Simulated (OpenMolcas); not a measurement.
# Single-point calculation of CF3 (charge +2) (part 1 of 2)

The run: single-point calculation of CF3, charge +2, multiplicity 2. Method and program: B3LYP/6-31G*, UKS (OpenMolcas 26.06).

The geometry is that of the parent species in another charge or spin state. The geometry comes from this level: PBE0-D4/def2-TZVP.

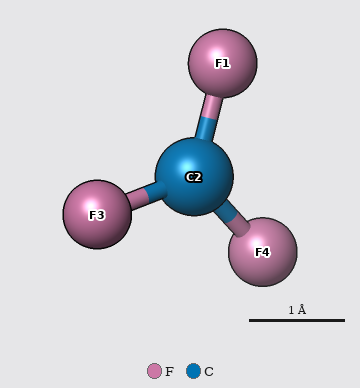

Figure 1. The structure as given in the input (ball-and-stick view, seen at a tilt; atoms are numbered from 1 in the order of the input). Bond lengths as drawn: C–F 1.23 Å.

**The input**
```
* CF3 Kohn-Sham DFT
>>> EXPORT MOLCAS_PRINT=2

&GATEWAY
  BASLIB=$CurrDir
  COORD
  4
  bohr
  F      1.32016267    -0.21656261     1.89993065
  C      0.00000000     0.00000000     0.00000000
  F     -1.15178807    -1.83945941    -0.83034566
  F     -0.16818563     2.05602202    -1.06958499
  BASIS=6-31Gs
  GROUP=NoSym

&SEWARD
  GRIDINPUT
  Grid=UltraFine
  End of Grid

&SCF
  UHF
  CHARGE=2
  SPIN=2
  KSDFT=B3LYP
  THRESHOLDS=1e-10 1e-07 1e-07 1e-05
  PRORBITALS=1 2
```

Machine: 1 thread of Arm Neoverse V2, 24 GiB of memory available, shared host.

Launched with:
```bash
export MOLCAS_MEM=1860
pymolcas job.input > job.log
```

**Output**
```
--- Start Module: gateway ---

                                              &GATEWAY

                       available to each process: 1.9 GB of memory, 1 thread

 Basis Set     1 Label: F.6-31GS
 Basis set is read from library:.
 basistype.tbl is not found

 Basis Set     2 Label: C.6-31GS
 Basis set is read from library:.
 basistype.tbl is not found

 Basis Set     3 Label: F.6-31GS
 Basis set is read from library:.
 basistype.tbl is not found

++    Symmetry information:
      ---------------------

                    Character Table for C1

                             E
                    a        1  x, y, xy, Rz, z, xz, Ry, yz, Rx, I
--

++    Basis set information:
      ----------------------

      Basis set label: F.6-31GS.........

      Electronic valence basis set:
      ------------------
      Associated Effective Charge   9.000000 au
      Associated Actual Charge      9.000000 au
      Nuclear Model: Point charge

      Shell  nPrim  nBasis  Cartesian Spherical Contaminant
         s      10       3        X
         p       4       2        X
         d       1       1        X

      Basis set label: C.6-31GS.........

      Electronic valence basis set:
      ------------------
      Associated Effective Charge   6.000000 au
      Associated Actual Charge      6.000000 au
      Nuclear Model: Point charge

      Shell  nPrim  nBasis  Cartesian Spherical Contaminant
         s      10       3        X
         p       4       2        X
         d       1       1        X

      Basis set label: F.6-31GS.........

      Electronic valence basis set:
      ------------------
      Associated Effective Charge   9.000000 au
      Associated Actual Charge      9.000000 au
      Nuclear Model: Point charge

      Shell  nPrim  nBasis  Cartesian Spherical Contaminant
         s      10       3        X
         p       4       2        X
         d       1       1        X
--

++    Molecular structure info:
      -------------------------

                    ************************************************
                    **** Cartesian Coordinates / bohr, angstrom ****
                    ************************************************

     Center  Label                x              y              z                     x              y              z
        1      F1               1.320163      -0.216563       1.899931              0.698600      -0.114600       1.005400
        2      C2               0.000000       0.000000       0.000000              0.000000       0.000000       0.000000
        3      F3              -1.151788      -1.839459      -0.830346             -0.609500      -0.973400      -0.439400
        4      F4              -0.168186       2.056022      -1.069585             -0.089000       1.088000      -0.566000

                    ***************************************
                    *    InterNuclear Distances / bohr    *
                    ***************************************

               1 F1            2 C2            3 F3            4 F4
    1 F1       0.000000
    2 C2       2.323675        0.000000
    3 F3       4.024766        2.323726        0.000000
    4 F4       4.024655        2.323688        4.024858        0.000000

                    *******************************************
                    *    InterNuclear Distances / angstrom    *
                    *******************************************

               1 F1            2 C2            3 F3            4 F4
    1 F1       0.000000
    2 C2       1.229636        0.000000
    3 F3       2.129815        1.229663        0.000000
    4 F4       2.129755        1.229643        2.129863        0.000000

                    **************************************
                    *    Valence Bond Angles / degree    *
                    **************************************
                          Atom centers                 Phi
                      1 F1       2 C2       3 F3       120.00
                      1 F1       2 C2       4 F4       120.00
                      3 F3       2 C2       4 F4       120.00
--

            Nuclear Potential Energy            130.09279206 au

--- Stop Module: gateway /rc=_RC_ALL_IS_WELL_ ---

--- Start Module: seward ---

                                              &SEWARD

                       available to each process: 1.9 GB of memory, 1 thread

               SEWARD will generate:
                  Multipole Moment integrals up to order  2
                  Kinetic Energy integrals
                  Nuclear Attraction integrals (point charge)
                  One-Electron Hamiltonian integrals
                  Velocity integrals
                  Orbital angular momentum around (  0.0001  -0.0000  -0.0000 )
                  Velocity quadrupole around (  0.0001  -0.0000  -0.0000 )
                  Two-Electron Repulsion integrals

                   Integrals are discarded if absolute value <: 1.00E-14
                   Integral cutoff threshold is set to       <: 1.00E-16

            Nuclear Potential Energy            130.09279206 au

      Basis set specifications :
      Symmetry species         a
      Basis functions           60

--- Stop Module: seward /rc=_RC_ALL_IS_WELL_ ---

--- Start Module: scf ---

                                                &SCF

                       available to each process: 1.9 GB of memory, 1 thread

++    Input section:
      --------------

      Header of the integral files:

      Cartesian coordinates in angstrom:
      -----------------------------------------------------
      No.  Label        X            Y            Z
      -----------------------------------------------------
       1   F1         0.69860000  -0.11460000   1.00540000
       2   C2         0.00000000   0.00000000   0.00000000
       3   F3        -0.60950000  -0.97340000  -0.43940000
       4   F4        -0.08900000   1.08800000  -0.56600000
      -----------------------------------------------------
      Nuclear repulsion energy =  130.09279206
--

++    Orbital specifications:
      -----------------------

      Symmetry species               1
                                     a
      Frozen orbitals                0
      Start temperature = 0.500
      End temperature   = 0.010
      Temperature Factor= 0.460
      Deleted orbitals               0
      Total number of orbitals      60
      Number of basis functions     60
--

      Molecular charge                           2.000

      Numerical integration parameters
      --------------------------------
      Radial quadrature type:                         MHL
      Size of radial grid:                            99
      Lebedev angular grid:                           41
      Angular grid pruned with the crowding factor:  1.00E+10
                                 and fading factor:  1.00E+01
      Screening threshold for integral computation:   1.00E-11
      Radial quadrature accuracy:                     1.00E-25
      Maximum batch size:                             128
      AO values are stored on disk
      The same grid will be used for all iterations.

      DFT functional specifications
      -----------------------------
      Using Libxc version: 6.2.2
      Please cite the following reference:
      S. Lehtola, C. Steigemann, M. J.T. Oliveira, and M. A.L. Marques.,  SoftwareX 7, 1–5 (2018) doi:10.1016/j.softx.2017.11.002

      * B3LYP

++    Optimization specifications:
      ----------------------------

      SCF Algorithm: Conventional USCF
      D(i)-D(i-1) density differences are used
      Number of density matrices in core                 5
      Maximum number of NDDO SCF iterations            400
      Maximum number of HF SCF iterations              400
      Threshold for SCF energy change             1.00E-10
      Threshold for density matrix                1.00E-07
      Threshold for Fock matrix                   1.00E-07
      Threshold for linear dependence             1.00E-09
      Threshold at which DIIS is turned on        1.50E-01
      Maximum depth in the DIIS procedure                5
      Maximum depth in the BFGS Hessian update          30
      Threshold at which QNR/C2DIIS is turned on  7.50E-02
      Threshold for Norm(delta) (QNR/C2DIIS)      1.00E-05
      All orbitals punched on: UHFORB
--

      Input vectors read from INPORB
      Orbital file label: *Guess orbitals

++ Convergence information
                               UHF B3LYP      iterations: Energy and convergence statistics

Iter     Tot. B3LYP      One-elec.       Two-elec.     Energy      Max Dij or  Max Fij      DNorm      TNorm      AccCon     Time
         Energy          Energy          Energy        Change      Delta Norm                                                in Sec.
   1  -332.376433809  -722.179102830   259.709876958   0.00E+00    1.78E-01*   7.54E-01*    7.66E+00   2.12E+02   None         1.
   2  -334.623271291  -733.821635001   269.105571647  -2.25E+00*   5.70E-01*   2.38E-01*    4.07E+00   2.13E+02   EDIIS        1.
   3  -334.930918252  -725.657958035   260.634247721  -3.08E-01*   3.12E-01*   2.70E-01*    2.79E+00   2.14E+02   EDIIS        1.
   4  -335.872699728  -733.783580052   267.818088261  -9.42E-01*   4.44E-01*   1.64E-01*    1.97E+00   2.12E+02   EDIIS        1.
   5  -336.066389494  -728.674094634   262.514913078  -1.94E-01*   1.35E-01*   1.04E-01*    1.32E+00   2.14E+02   EDIIS        1.
   6  -336.280524550  -731.564288065   265.190971453  -2.14E-01*   2.05E-01*   5.63E-02*    7.74E-01   2.13E+02   EDIIS        1.
   7  -336.265591825  -729.917020495   263.558636607   1.49E-02*   1.00E-02*   3.60E-02*    4.98E-01   2.13E+02   EDIIS        1.
   8  -336.305543979  -730.927602992   264.529266950  -4.00E-02*   2.68E-02*   2.31E-03*    8.24E-02   2.13E+02   EDIIS        1.
   9  -336.305382235  -730.948057652   264.549883355   1.62E-04*   5.52E-03*   1.44E-03*    3.71E-02   2.13E+02   EDIIS        1.

       Fermi aufbau procedure completed!
      nOcc(alpha)=   16
      nOcc(beta) =   15

  10  -336.305581271  -730.943446240   264.545072907  -1.99E-04*   2.44E-03*   7.27E-04*    1.23E-02   2.13E+02   c2DIIS       1.
  11  -336.305584817  -730.930066437   264.531689557  -3.55E-06*   7.89E-03*   6.76E-04*    4.33E-03   2.13E+02   QNRc2DIIS    1.
  12  -336.305576493  -730.947629370   264.549260815   8.32E-06*   7.13E-03*   1.34E-03*    7.94E-03   2.13E+02   QNRc2DIIS    1.
  13  -336.305585595  -730.942055580   264.543677922  -9.10E-06*   1.93E-03*   4.21E-04*    6.83E-03   2.13E+02   QNRc2DIIS    1.
  14  -336.305586889  -730.937248494   264.538869542  -1.29E-06*   2.81E-04*   3.95E-05*    1.95E-03   2.13E+02   QNRc2DIIS    1.
  15  -336.305586897  -730.937117868   264.538738908  -8.46E-09*   2.43E-05*   4.23E-06*    2.97E-04   2.13E+02   QNRc2DIIS    1.
  16  -336.305586897  -730.937163220   264.538784260  -1.42E-10*   1.71E-05*   2.52E-06*    2.48E-05   2.13E+02   QNRc2DIIS    1.
  17  -336.305586897  -730.937281860   264.538902900  -5.53E-11    6.96E-06    1.52E-06*    2.41E-05   2.13E+02   QNRc2DIIS    1.
  18  -336.305586897  -730.937222445   264.538843485  -1.36E-11    4.26E-06    4.16E-07*    9.89E-06   2.13E+02   QNRc2DIIS    1.
  19  -336.305586897  -730.937237504   264.538858544  -1.59E-12    7.79E-07    1.17E-07*    4.86E-06   2.13E+02   QNRc2DIIS    1.
  20  -336.305586897  -730.937236878   264.538857919  -1.08E-12    1.77E-06    7.58E-08     7.68E-07   2.13E+02   QNRc2DIIS    1.

       Convergence after  20 Iterations
--

 *****************************************************************************************************************************
 *                                             SCF/KS-DFT Program, Final results                                             *
 *                                                       Final Results                                                       *
 *****************************************************************************************************************************

::    Total KS-DFT energy                            -336.3055868972
      One-electron energy                            -730.9372368784
      Two-electron energy                             264.5388579186
      Nuclear repulsion energy                        130.0927920626
      Kinetic energy (interpolated)                   334.0330466010
      Virial theorem                                    1.0068033397
      Total spin, S(S+1)                                0.7547703436
      Total spin, S                                     0.5023823340
      Max non-diagonal density matrix element           0.0000012414
      Max non-diagonal Fock matrix element              0.0000000763

      All orbitals with orbital energies smaller than  E(LUMO)+0.5 are printed

++    Molecular orbitals:
      -------------------

      Title: UKS-DFT orbitals (alpha)

      Molecular orbitals for symmetry species 1: a

      Basis set list:
        1 F1     1s                 13 F1     d020               25 C2     d200               37 F3     2py                49 F4     2px
        2 F1     1s                 14 F1     d011               26 C2     d110               38 F3     2pz                50 F4     2px
        3 F1     1s                 15 F1     d002               27 C2     d101               39 F3     2pz                51 F4     2py
        4 F1     2px                16 C2     1s                 28 C2     d020               40 F3     d200               52 F4     2py
        5 F1     2px                17 C2     1s                 29 C2     d011               41 F3     d110               53 F4     2pz
        6 F1     2py                18 C2     1s                 30 C2     d002               42 F3     d101               54 F4     2pz
        7 F1     2py                19 C2     2px                31 F3     1s                 43 F3     d020               55 F4     d200
        8 F1     2pz                20 C2     2px                32 F3     1s                 44 F3     d011               56 F4     d110
        9 F1     2pz                21 C2     2py                33 F3     1s                 45 F3     d002               57 F4     d101
       10 F1     d200               22 C2     2py                34 F3     2px                46 F4     1s                 58 F4     d020
       11 F1     d110               23 C2     2pz                35 F3     2px                47 F4     1s                 59 F4     d011
       12 F1     d101               24 C2     2pz                36 F3     2py                48 F4     1s                 60 F4     d002

  Index Energy  Occupation Coefficients ...

    1  -25.5686    1.0000          1 F1     1s     (-0.950),

    2  -25.5686    1.0000         31 F3     1s     (-0.590),    46 F4     1s     ( 0.794),

    3  -25.5686    1.0000         31 F3     1s     (-0.780),    46 F4     1s     (-0.549),

    4  -11.2455    1.0000         16 C2     1s     ( 0.993),

    5   -2.1418    1.0000          2 F1     1s     ( 0.275),     3 F1     1s     ( 0.208),    17 C2     1s     ( 0.247),    32 F3     1s     ( 0.275),
                                  33 F3     1s     ( 0.208),    47 F4     1s     ( 0.275),    48 F4     1s     ( 0.208),

    6   -2.0553    1.0000          2 F1     1s     (-0.410),     3 F1     1s     (-0.309),    47 F4     1s     ( 0.325),    48 F4     1s     ( 0.245),

    7   -2.0553    1.0000         32 F3     1s     (-0.424),    33 F3     1s     (-0.319),    47 F4     1s     ( 0.286),    48 F4     1s     ( 0.215),

    8   -1.4301    1.0000          3 F1     1s     ( 0.205),     8 F1     2pz    ( 0.234),    17 C2     1s     (-0.375),    33 F3     1s     ( 0.204),
                                  36 F3     2py    (-0.226),    48 F4     1s     ( 0.204),    51 F4     2py    ( 0.253),

    9   -1.3742    1.0000          6 F1     2py    (-0.256),    21 C2     2py    (-0.326),    32 F3     1s     (-0.167),    33 F3     1s     (-0.229),
                                  34 F3     2px    ( 0.207),    36 F3     2py    ( 0.274),    38 F3     2pz    ( 0.173),    53 F4     2pz    (-0.254),

   10   -1.3742    1.0000          3 F1     1s     (-0.220),     4 F1     2px    (-0.230),     8 F1     2pz    (-0.294),    19 C2     2px    ( 0.168),
                                  23 C2     2pz    ( 0.292),    36 F3     2py    (-0.206),    38 F3     2pz    ( 0.168),    48 F4     1s     ( 0.177),
                                  51 F4     2py    ( 0.330),

   11   -1.3241    1.0000          4 F1     2px    (-0.259),     8 F1     2pz    ( 0.189),    19 C2     2px    (-0.286),    23 C2     2pz    ( 0.208),
                                  34 F3     2px    (-0.259),    38 F3     2pz    ( 0.189),    49 F4     2px    (-0.259),    53 F4     2pz    ( 0.189),

   12   -1.2434    1.0000          6 F1     2py    ( 0.465),     7 F1     2py    ( 0.255),    36 F3     2py    ( 0.320),    51 F4     2py    ( 0.337),

   13   -1.2434    1.0000          8 F1     2pz    (-0.253),    34 F3     2px    (-0.222),    38 F3     2pz    (-0.382),    39 F3     2pz    (-0.206),
                                  49 F4     2px    (-0.243),    53 F4     2pz    (-0.346),

   14   -1.2036    1.0000          6 F1     2py    (-0.421),     7 F1     2py    (-0.233),    36 F3     2py    ( 0.246),    38 F3     2pz    (-0.321),
                                  49 F4     2px    ( 0.267),    53 F4     2pz    ( 0.295),

   15   -1.2030    1.0000          4 F1     2px    ( 0.454),     5 F1     2px    ( 0.263),     8 F1     2pz    (-0.331),    49 F4     2px    (-0.293),

   16   -1.2030    1.0000         34 F3     2px    ( 0.431),    35 F3     2px    ( 0.250),    38 F3     2pz    (-0.314),    49 F4     2px    (-0.355),
                                  53 F4     2pz    ( 0.259),

   17   -0.7543    0.0000         19 C2     2px    ( 0.598),    23 C2     2pz    (-0.435),

   18   -0.5743    0.0000         18 C2     1s     (-1.572),

   19   -0.3848    0.0000          3 F1     1s     (-0.740),    19 C2     2px    ( 0.411),    20 C2     2px    ( 0.476),    23 C2     2pz    ( 0.661),
                                  24 C2     2pz    ( 0.766),    48 F4     1s     ( 0.506),

   20   -0.3848    0.0000         21 C2     2py    ( 0.755),    22 C2     2py    ( 0.874),    33 F3     1s     ( 0.719),    48 F4     1s     (-0.562),

--

      All orbitals with orbital energies smaller than  E(LUMO)+0.5 are printed

++    Molecular orbitals:
      -------------------

      Title: UKS-DFT orbitals (beta)

      Molecular orbitals for symmetry species 1: a
```
